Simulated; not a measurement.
**Geometry relaxation, with input and output: C₃H₈Si**

The run: geometry relaxation of C₃H₈Si, SMILES C#C.C[SiH3]. Method and program: RKS PBE0-D4/def2-TZVP.

Figures and captions count atoms from 1; the log counts them from 0 in places.

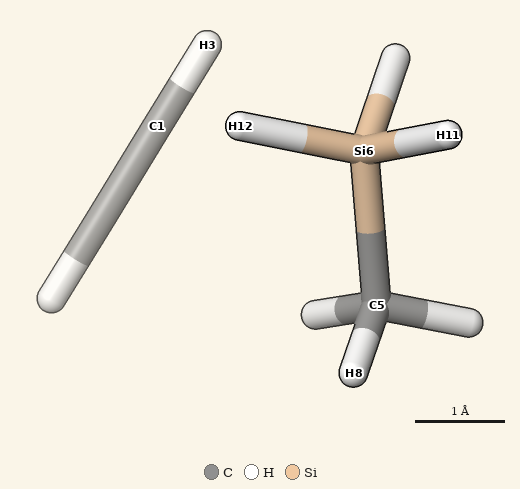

Fig. 1: The input geometry (stick view, seen at a tilt; atoms are numbered from 1 in the order of the input).

## Input file
```yaml
crystal:
  periodic: [false, false, false]
  atoms:
    - {symbol: C, position_ang: [0.818522, 0.613034, -2.182945]}
    - {symbol: C, position_ang: [-0.254380, 0.485153, -2.750273]}
    - {symbol: H, position_ang: [1.769018, 0.723180, -1.677607]}
    - {symbol: H, position_ang: [-1.204768, 0.376768, -3.255545]}
    - {symbol: C, position_ang: [-0.803297, -0.963616, 0.933147]}
    - {symbol: Si, position_ang: [0.442479, 0.338107, 1.499454]}
    - {symbol: H, position_ang: [-0.857239, -0.980469, -0.173728]}
    - {symbol: H, position_ang: [-1.813501, -0.738883, 1.330865]}
    - {symbol: H, position_ang: [-0.508859, -1.972005, 1.287205]}
    - {symbol: H, position_ang: [1.817386, 0.039221, 0.955915]}
    - {symbol: H, position_ang: [0.547372, 0.366627, 3.002591]}
    - {symbol: H, position_ang: [0.047366, 1.712984, 1.030919]}
basis:
  gaussian: {orbitals: def2-TZVP}
hamiltonian: {xc: pbe0, dispersion: d4}
relax: {f_tol: 0.005, max_steps: 200}
```

Machine: 4 threads of Intel Xeon @ 2.50GHz, 31 GiB of memory available, shared host.

Launched with:
```bash
dft run in.yaml --threads 4 --pin off --events-out ev --progress --plain --max-ram 9574MiB
```

## Output
```
Functional definition: PBE0
  name "PBE0"
  cite "Adamo & Barone, J. Chem. Phys. 110, 6158 (1999) doi:10.1063/1.478522"
  cite "Perdew, Burke & Ernzerhof, Phys. Rev. Lett. 77, 3865 (1996) doi:10.1103/PhysRevLett.77.3865"
  parent pbe
  parameter a = 0.25
  parameter kappa = 0.804
  parameter beta = 0.06672455060314922
  exchange = (1 - a)*pbe_x(kappa = kappa, mu = beta*pi^2/3) + a*exact_x
  correlation = pbe_c(beta = beta)
1160 factors; their error is unknown
mean field evaluation 1: about -11102.3094 eV, gradient 5.9e1 eV
mean field evaluation 2: about -11100.5993 eV, gradient 6.1e1 eV
mean field evaluation 4: about -11110.4930 eV, gradient 2.4e0 eV
mean field evaluation 8: about -11110.5335 eV, gradient 4.4e-1 eV
mean field evaluation 16: about -11110.5338 eV, gradient 3.0e-5 eV
mean field -11110.53376089 eV, -408.3045847223 hartree, gradient 3.0e-5 eV, S^2 0.000000; 0 other end points of the search recorded, 0 dependent functions left out
the calculation of the forces begins
reference -11110.53379666 eV, -408.3045860371 hartree; 20, 20 occupied and 158, 158 virtual orbitals, 1160 factors
relax step   1: F+E_penalty+E_count = -11110.69207453 eV  Δ(F+E_penalty+E_count) = +0.000e0 eV  max|allowed force component| = 1.520e0 eV/Å  Δτ_max = 0.0000 Å  (27 SCF iters, accepted)
these checks for a lower state are left out or cut short: starts, cluster_reference, orbital_swaps, neighbouring_geometries, increment
1160 factors; their error is unknown
mean field -11110.59957178 eV, -408.3070032281 hartree, gradient 2.7e-5 eV, S^2 0.000000; 0 other end points of the search recorded, 0 dependent functions left out
[... from here on the field's lines of each further geometry are left out, up to the last ...]
relax step   2: F+E_penalty+E_count = -11110.75518027 eV  Δ(F+E_penalty+E_count) = -6.311e-2 eV  max|allowed force component| = 1.985e-1 eV/Å  Δτ_max = 0.0714 Å  (30 SCF iters, accepted)
relax step   3: F+E_penalty+E_count = -11110.75780335 eV  Δ(F+E_penalty+E_count) = -2.623e-3 eV  max|allowed force component| = 2.878e-2 eV/Å  Δτ_max = 0.0112 Å  (32 SCF iters, accepted)
relax step   4: F+E_penalty+E_count = -11110.75786331 eV  Δ(F+E_penalty+E_count) = -5.996e-5 eV  max|allowed force component| = 8.080e-3 eV/Å  Δτ_max = 0.0039 Å  (31 SCF iters, accepted)
relax step   5: F+E_penalty+E_count = -11110.75792815 eV  Δ(F+E_penalty+E_count) = -6.484e-5 eV  max|allowed force component| = 3.512e-3 eV/Å  Δτ_max = 0.0133 Å  (31 SCF iters, accepted)
relax step   6: F+E_penalty+E_count = -11110.75797713 eV  Δ(F+E_penalty+E_count) = -4.898e-5 eV  max|allowed force component| = 7.410e-3 eV/Å  Δτ_max = 0.0241 Å  (30 SCF iters, accepted)
relax step   7: F+E_penalty+E_count = -11110.75798267 eV  Δ(F+E_penalty+E_count) = -5.540e-6 eV  max|allowed force component| = 1.209e-2 eV/Å  Δτ_max = 0.0074 Å  (31 SCF iters, accepted)
relax step   8: F+E_penalty+E_count = -11110.75799620 eV  Δ(F+E_penalty+E_count) = -1.353e-5 eV  max|allowed force component| = 5.790e-3 eV/Å  Δτ_max = 0.0032 Å  (31 SCF iters, accepted)
relax step   9: F+E_penalty+E_count = -11110.75800417 eV  Δ(F+E_penalty+E_count) = -7.972e-6 eV  max|allowed force component| = 3.968e-3 eV/Å  Δτ_max = 0.0075 Å  (31 SCF iters, accepted)
relax step  10: F+E_penalty+E_count = -11110.75801047 eV  Δ(F+E_penalty+E_count) = -6.298e-6 eV  max|allowed force component| = 5.322e-3 eV/Å  Δτ_max = 0.0122 Å  (31 SCF iters, accepted)
relax step  11: F+E_penalty+E_count = -11110.75801649 eV  Δ(F+E_penalty+E_count) = -6.020e-6 eV  max|allowed force component| = 3.348e-3 eV/Å  Δτ_max = 0.0113 Å  (31 SCF iters, accepted)
relax step  12: F+E_penalty+E_count = -11110.75802229 eV  Δ(F+E_penalty+E_count) = -5.802e-6 eV  max|allowed force component| = 5.075e-3 eV/Å  Δτ_max = 0.0140 Å  (30 SCF iters, accepted)
the calculation of the forces begins
reference -11110.60209775 eV, -408.3070960556 hartree; 20, 20 occupied and 158, 158 virtual orbitals, 1160 factors
relax step  13: F+E_penalty+E_count = -11110.75802602 eV  Δ(F+E_penalty+E_count) = -3.726e-6 eV  max|allowed force component| = 4.678e-3 eV/Å  Δτ_max = 0.0068 Å  (31 SCF iters, accepted)
```

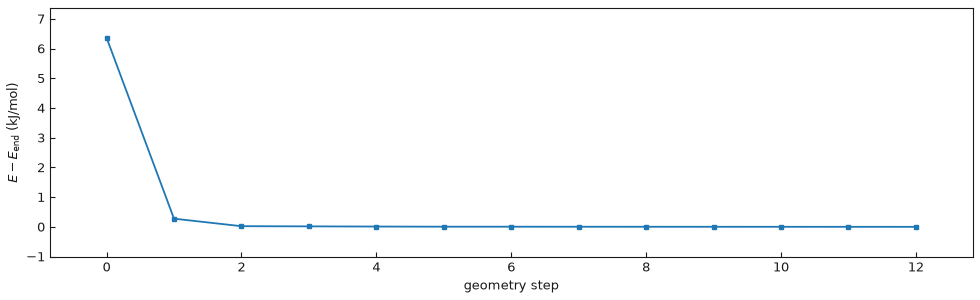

Fig. 2: Progress of the relaxation, step by step (the first geometry is step 0 here and step 1 in the log).

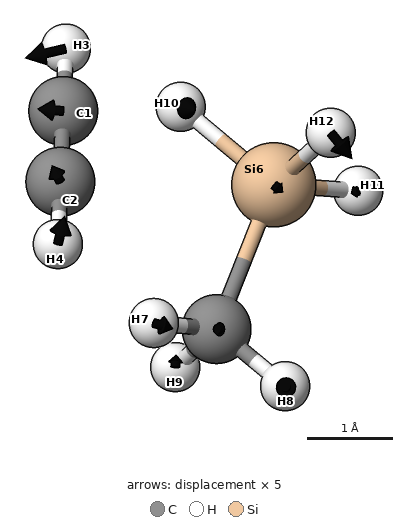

Fig. 3: The starting structure with the displacements as black arrows, magnified 5 times (ball-and-stick view, seen at a tilt). The two geometries are laid on each other by the best rigid fit. H3 moves most after the best rigid fit: 0.10 Å. By element the largest moves are H 0.10 Å, C 0.07 Å, Si 0.03 Å. Among the contacts that change: C1–C2 1.220 → 1.197 Å, C5–Si6 1.889 → 1.868 Å, Si6–H10 1.508 → 1.490 Å, C1–H3 1.082 → 1.065 Å. Over 12 geometry steps the energy falls by 6.36 kJ/mol. Largest force component: 1.5 eV/Å at the start, 0.0047 eV/Å at the end. (Atoms are counted from 1 in the order of the input.)

```
1160 factors; their error is unknown
mean field -11110.60206182 eV, -408.3070947352 hartree, gradient 2.6e-5 eV, S^2 0.000000; 1 other end points of the search recorded, 0 dependent functions left out
the calculation of the forces begins
reference -11110.60209775 eV, -408.3070960556 hartree; 20, 20 occupied and 158, 158 virtual orbitals, 1160 factors
Total energy: -11110.75806195 eV, -408.3128276342 hartree
Atom 0 at     0.839451     0.585929    -2.237990 Å, force    -0.004678    -0.004676    -0.004321 eV/Å
Atom 1 at    -0.224615     0.506377    -2.781220 Å, force     0.004644     0.003169     0.003948 eV/Å
Atom 2 at     1.784368     0.654956    -1.751168 Å, force    -0.003812     0.001663    -0.001241 eV/Å
Atom 3 at    -1.170085     0.440126    -3.266817 Å, force     0.003828     0.000009     0.001640 eV/Å
Atom 4 at    -0.800054    -0.963686     0.962420 Å, force    -0.002876    -0.003943    -0.001221 eV/Å
Atom 5 at     0.417113     0.342007     1.514393 Å, force     0.002013     0.004048     0.000438 eV/Å
Atom 6 at    -0.877607    -0.969817    -0.126616 Å, force     0.000364     0.000118     0.001404 eV/Å
Atom 7 at    -1.791247    -0.769442     1.378336 Å, force     0.002059     0.000212    -0.000430 eV/Å
Atom 8 at    -0.481827    -1.955501     1.291122 Å, force    -0.000245     0.001680    -0.000206 eV/Å
Atom 9 at     1.766545     0.084149     0.937378 Å, force    -0.001628    -0.000338     0.001341 eV/Å
Atom 10 at     0.553894     0.346992     2.997034 Å, force     0.000224    -0.000671    -0.001405 eV/Å
Atom 11 at    -0.015838     1.698012     1.083125 Å, force     0.000106    -0.001271     0.000053 eV/Å
Dipole moment:    -0.129331    -0.110141    -0.083629 e Å
```

## Trajectory as extended XYZ (Å, eV, eV/Å), 13 frames, from step=1 to step=13
```
12
Properties=species:S:1:pos:R:3:forces:R:3 step=1 energy=-11110.69208
C     0.8185    0.6130   -2.1829   -1.5135  -0.1849  -0.8182
C    -0.2544    0.4852   -2.7503    1.5200   0.1877   0.7978
H     1.7690    0.7232   -1.6776   -0.5582  -0.0624  -0.2947
H    -1.2048    0.3768   -3.2555    0.5572   0.0641   0.2968
C    -0.8033   -0.9636    0.9331   -0.1152  -0.1187  -0.0624
Si    0.4425    0.3381    1.4995   -0.0206  -0.0183   0.0090
H    -0.8572   -0.9805   -0.1737    0.0273   0.0046   0.5455
H    -1.8135   -0.7389    1.3309    0.4864  -0.1048  -0.1883
H    -0.5089   -1.9720    1.2872   -0.1394   0.4844  -0.1692
H     1.8174    0.0392    0.9559   -0.2926   0.0555   0.1038
H     0.5474    0.3666    3.0026   -0.0297  -0.0132  -0.3164
H     0.0474    1.7130    1.0309    0.0782  -0.2940   0.0964
12
Properties=species:S:1:pos:R:3:forces:R:3 step=2 energy=-11110.75518
C     0.8204    0.6236   -2.2397    0.1985   0.0154   0.1030
C    -0.2367    0.4979   -2.7864   -0.1960  -0.0190  -0.0998
H     1.7635    0.7327   -1.7481   -0.1378  -0.0127  -0.0713
H    -1.1802    0.3906   -3.2767    0.1371   0.0154   0.0701
C    -0.8025   -0.9649    0.9594   -0.0048   0.0053   0.0001
Si    0.4339    0.3300    1.5212   -0.0392  -0.0594  -0.0246
H    -0.8551   -0.9842   -0.1352    0.0036  -0.0014   0.1454
H    -1.8020   -0.7422    1.3518    0.1334  -0.0319  -0.0549
H    -0.5107   -1.9616    1.3115   -0.0381   0.1347  -0.0479
H     1.7934    0.0319    0.9772   -0.0684   0.0169   0.0264
H     0.5362    0.3558    3.0102   -0.0035   0.0019  -0.0723
H     0.0399    1.6905    1.0549    0.0153  -0.0652   0.0258
12
Properties=species:S:1:pos:R:3:forces:R:3 step=3 energy=-11110.75780
C     0.8192    0.6216   -2.2325   -0.0060  -0.0072  -0.0046
C    -0.2366    0.4973   -2.7831    0.0067   0.0042   0.0049
H     1.7569    0.7294   -1.7397    0.0138   0.0043   0.0074
H    -1.1748    0.3917   -3.2747   -0.0123  -0.0018  -0.0073
C    -0.8006   -0.9622    0.9583    0.0266   0.0270   0.0127
Si    0.4330    0.3281    1.5165   -0.0288  -0.0240  -0.0109
H    -0.8558   -0.9823   -0.1318   -0.0011  -0.0014  -0.0022
H    -1.7955   -0.7415    1.3509   -0.0024   0.0006   0.0006
H    -0.5087   -1.9546    1.3084   -0.0004  -0.0047   0.0001
H     1.7883    0.0325    0.9725    0.0002   0.0015  -0.0019
H     0.5369    0.3551    3.0014    0.0032  -0.0011   0.0013
H     0.0376    1.6851    1.0538    0.0005   0.0026  -0.0002
12
Properties=species:S:1:pos:R:3:forces:R:3 step=4 energy=-11110.75786
C     0.8211    0.6212   -2.2323    0.0008  -0.0057  -0.0011
C    -0.2355    0.4977   -2.7817    0.0003   0.0033   0.0015
H     1.7597    0.7288   -1.7404    0.0008   0.0024   0.0007
H    -1.1746    0.3925   -3.2725    0.0001  -0.0005  -0.0007
C    -0.8008   -0.9622    0.9589    0.0065   0.0081   0.0041
Si    0.4313    0.3281    1.5152   -0.0036  -0.0053  -0.0027
H    -0.8576   -0.9824   -0.1311   -0.0014  -0.0014  -0.0020
H    -1.7954   -0.7422    1.3529   -0.0031  -0.0009   0.0000
H    -0.5080   -1.9546    1.3084   -0.0007  -0.0020   0.0000
H     1.7862    0.0336    0.9695    0.0009   0.0009  -0.0021
H     0.5379    0.3544    2.9999    0.0016   0.0003   0.0012
H     0.0356    1.6853    1.0533   -0.0020   0.0010   0.0011
12
Properties=species:S:1:pos:R:3:forces:R:3 step=5 energy=-11110.75793
C     0.8251    0.6174   -2.2322    0.0011   0.0002   0.0008
C    -0.2323    0.4974   -2.7808    0.0003  -0.0001  -0.0005
H     1.7639    0.7241   -1.7405   -0.0002  -0.0006  -0.0005
H    -1.1717    0.3943   -3.2714    0.0002   0.0001   0.0001
C    -0.8022   -0.9617    0.9599   -0.0018  -0.0035   0.0002
Si    0.4295    0.3294    1.5139   -0.0001  -0.0010   0.0004
H    -0.8630   -0.9806   -0.1300   -0.0002   0.0007  -0.0001
H    -1.7961   -0.7446    1.3575    0.0003   0.0016   0.0004
H    -0.5071   -1.9546    1.3064    0.0014   0.0009   0.0001
H     1.7821    0.0411    0.9593   -0.0008   0.0003  -0.0008
H     0.5449    0.3507    2.9982    0.0010  -0.0004  -0.0004
H     0.0269    1.6872    1.0597   -0.0013   0.0018   0.0002
12
Properties=species:S:1:pos:R:3:forces:R:3 step=6 energy=-11110.75798
C     0.8333    0.6106   -2.2336   -0.0049   0.0074   0.0003
C    -0.2257    0.4973   -2.7804    0.0045  -0.0046  -0.0007
H     1.7728    0.7144   -1.7426    0.0014  -0.0041  -0.0005
H    -1.1659    0.3983   -3.2705   -0.0007   0.0010   0.0007
C    -0.8054   -0.9615    0.9625   -0.0072  -0.0040  -0.0020
Si    0.4251    0.3326    1.5122    0.0063  -0.0015   0.0005
H    -0.8751   -0.9757   -0.1270    0.0003   0.0009   0.0025
H    -1.7970   -0.7504    1.3692    0.0025  -0.0003  -0.0004
H    -0.5032   -1.9548    1.3019    0.0012   0.0038  -0.0005
H     1.7732    0.0545    0.9413   -0.0018   0.0021   0.0008
H     0.5571    0.3433    2.9953   -0.0015   0.0017  -0.0024
H     0.0107    1.6915    1.0717   -0.0001  -0.0024   0.0017
12
Properties=species:S:1:pos:R:3:forces:R:3 step=7 energy=-11110.75798
C     0.8360    0.6080   -2.2346    0.0009   0.0076   0.0033
C    -0.2237    0.4978   -2.7808   -0.0011  -0.0055  -0.0034
H     1.7762    0.7088   -1.7441   -0.0027  -0.0041  -0.0026
H    -1.1646    0.4014   -3.2702    0.0029   0.0017   0.0025
C    -0.8064   -0.9617    0.9634   -0.0005  -0.0050  -0.0021
Si    0.4242    0.3328    1.5117   -0.0011   0.0121   0.0025
H    -0.8801   -0.9732   -0.1259    0.0001  -0.0005   0.0017
H    -1.7967   -0.7533    1.3746    0.0030  -0.0001   0.0002
H    -0.5006   -1.9550    1.2992   -0.0017   0.0003  -0.0015
H     1.7715    0.0600    0.9367   -0.0022  -0.0025   0.0018
H     0.5589    0.3429    2.9945    0.0019  -0.0033  -0.0008
H     0.0053    1.6917    1.0756    0.0004  -0.0008  -0.0017
12
Properties=species:S:1:pos:R:3:forces:R:3 step=8 energy=-11110.75800
C     0.8364    0.6069   -2.2350    0.0008   0.0058   0.0026
C    -0.2235    0.4981   -2.7811   -0.0007  -0.0046  -0.0025
H     1.7769    0.7058   -1.7448   -0.0011  -0.0030  -0.0014
H    -1.1646    0.4032   -3.2702    0.0009   0.0015   0.0013
C    -0.8062   -0.9617    0.9634    0.0014  -0.0005  -0.0002
Si    0.4235    0.3338    1.5120   -0.0009   0.0027   0.0004
H    -0.8811   -0.9720   -0.1257   -0.0001  -0.0003   0.0000
H    -1.7961   -0.7549    1.3760    0.0002  -0.0002   0.0003
H    -0.4989   -1.9550    1.2977   -0.0007  -0.0010  -0.0004
H     1.7708    0.0609    0.9374   -0.0004  -0.0004  -0.0003
H     0.5588    0.3426    2.9947    0.0000  -0.0003   0.0004
H     0.0040    1.6924    1.0757    0.0006   0.0002  -0.0001
12
Properties=species:S:1:pos:R:3:forces:R:3 step=9 energy=-11110.75800
C     0.8373    0.6041   -2.2356   -0.0006   0.0027   0.0008
C    -0.2232    0.4989   -2.7813    0.0008  -0.0029  -0.0007
H     1.7784    0.6985   -1.7459    0.0003  -0.0013  -0.0002
H    -1.1649    0.4077   -3.2699   -0.0006   0.0013   0.0002
C    -0.8055   -0.9619    0.9633    0.0018   0.0040   0.0014
Si    0.4222    0.3354    1.5125   -0.0007  -0.0035  -0.0018
H    -0.8825   -0.9702   -0.1256   -0.0002  -0.0001  -0.0011
H    -1.7951   -0.7580    1.3783   -0.0018  -0.0006  -0.0001
H    -0.4956   -1.9552    1.2950    0.0004  -0.0008   0.0005
H     1.7695    0.0641    0.9370    0.0016   0.0005   0.0001
H     0.5581    0.3430    2.9951    0.0001   0.0004   0.0009
H     0.0014    1.6938    1.0771   -0.0011   0.0003   0.0001
12
Properties=species:S:1:pos:R:3:forces:R:3 step=10 energy=-11110.75801
C     0.8385    0.5992   -2.2363   -0.0019  -0.0008  -0.0011
C    -0.2229    0.5004   -2.7815    0.0023  -0.0009   0.0012
H     1.7807    0.6866   -1.7475   -0.0002   0.0004   0.0000
H    -1.1656    0.4155   -3.2693   -0.0003   0.0012   0.0000
C    -0.8046   -0.9620    0.9632    0.0032   0.0029   0.0017
Si    0.4207    0.3375    1.5129   -0.0025  -0.0053  -0.0003
H    -0.8838   -0.9680   -0.1256   -0.0002  -0.0003  -0.0011
H    -1.7939   -0.7622    1.3809   -0.0010   0.0000  -0.0004
H    -0.4910   -1.9553    1.2918    0.0000  -0.0006   0.0004
H     1.7684    0.0699    0.9367    0.0012   0.0010  -0.0020
H     0.5579    0.3433    2.9953   -0.0009   0.0014   0.0013
H    -0.0043    1.6952    1.0793    0.0004   0.0008   0.0004
12
Properties=species:S:1:pos:R:3:forces:R:3 step=11 energy=-11110.75802
C     0.8392    0.5945   -2.2369   -0.0029  -0.0030  -0.0026
C    -0.2231    0.5021   -2.7815    0.0033   0.0007   0.0025
H     1.7824    0.6755   -1.7488   -0.0016   0.0013  -0.0004
H    -1.1668    0.4234   -3.2686    0.0011   0.0009   0.0005
C    -0.8033   -0.9624    0.9630    0.0011   0.0005   0.0017
Si    0.4193    0.3391    1.5136   -0.0012  -0.0025  -0.0018
H    -0.8831   -0.9673   -0.1258    0.0002   0.0000  -0.0001
H    -1.7928   -0.7653    1.3814    0.0002   0.0000  -0.0007
H    -0.4873   -1.9554    1.2902   -0.0003   0.0006   0.0001
H     1.7673    0.0753    0.9362    0.0007   0.0003  -0.0004
H     0.5570    0.3442    2.9960   -0.0006   0.0007   0.0002
H    -0.0086    1.6963    1.0812    0.0000   0.0004   0.0009
12
Properties=species:S:1:pos:R:3:forces:R:3 step=12 energy=-11110.75802
C     0.8395    0.5887   -2.2376   -0.0048  -0.0048  -0.0044
C    -0.2239    0.5047   -2.7814    0.0051   0.0026   0.0041
H     1.7838    0.6617   -1.7503   -0.0038   0.0018  -0.0012
H    -1.1688    0.4341   -3.2676    0.0034   0.0005   0.0015
C    -0.8013   -0.9631    0.9626   -0.0020  -0.0027  -0.0005
Si    0.4178    0.3411    1.5141    0.0008   0.0019   0.0007
H    -0.8802   -0.9682   -0.1263    0.0003   0.0000   0.0010
H    -1.7917   -0.7684    1.3801    0.0020   0.0003  -0.0008
H    -0.4834   -1.9555    1.2900   -0.0002   0.0020  -0.0001
H     1.7666    0.0814    0.9366   -0.0011   0.0001   0.0008
H     0.5552    0.3458    2.9967    0.0003  -0.0005  -0.0010
H    -0.0136    1.6977    1.0831    0.0000  -0.0011  -0.0002
12
Properties=species:S:1:pos:R:3:forces:R:3 step=13 energy=-11110.75803
C     0.8395    0.5859   -2.2380   -0.0047  -0.0047  -0.0043
C    -0.2246    0.5064   -2.7812    0.0046   0.0032   0.0039
H     1.7844    0.6550   -1.7512   -0.0038   0.0017  -0.0012
H    -1.1701    0.4401   -3.2668    0.0038   0.0000   0.0016
C    -0.8001   -0.9637    0.9624   -0.0029  -0.0039  -0.0012
Si    0.4171    0.3420    1.5144    0.0020   0.0040   0.0004
H    -0.8776   -0.9698   -0.1266    0.0004   0.0001   0.0014
H    -1.7912   -0.7694    1.3783    0.0021   0.0002  -0.0004
H    -0.4818   -1.9555    1.2911   -0.0002   0.0017  -0.0002
H     1.7665    0.0841    0.9374   -0.0016  -0.0003   0.0013
H     0.5539    0.3470    2.9970    0.0002  -0.0007  -0.0014
H    -0.0158    1.6980    1.0831    0.0001  -0.0013   0.0001
```

## Results in brief

- outcome: converged
- total energy: −11110.7581 eV
- mean-field energy: −11110.6021 eV
- dispersion energy: −0.1560 eV
- SCF solution under orbital rotations: stable
- largest force (length of the vector) at the end: 0.008 eV/Å
- dipole moment: 0.91 D
- wall time: 42 s (CPU time 2.5 min)
- peak memory: 0.42 GiB
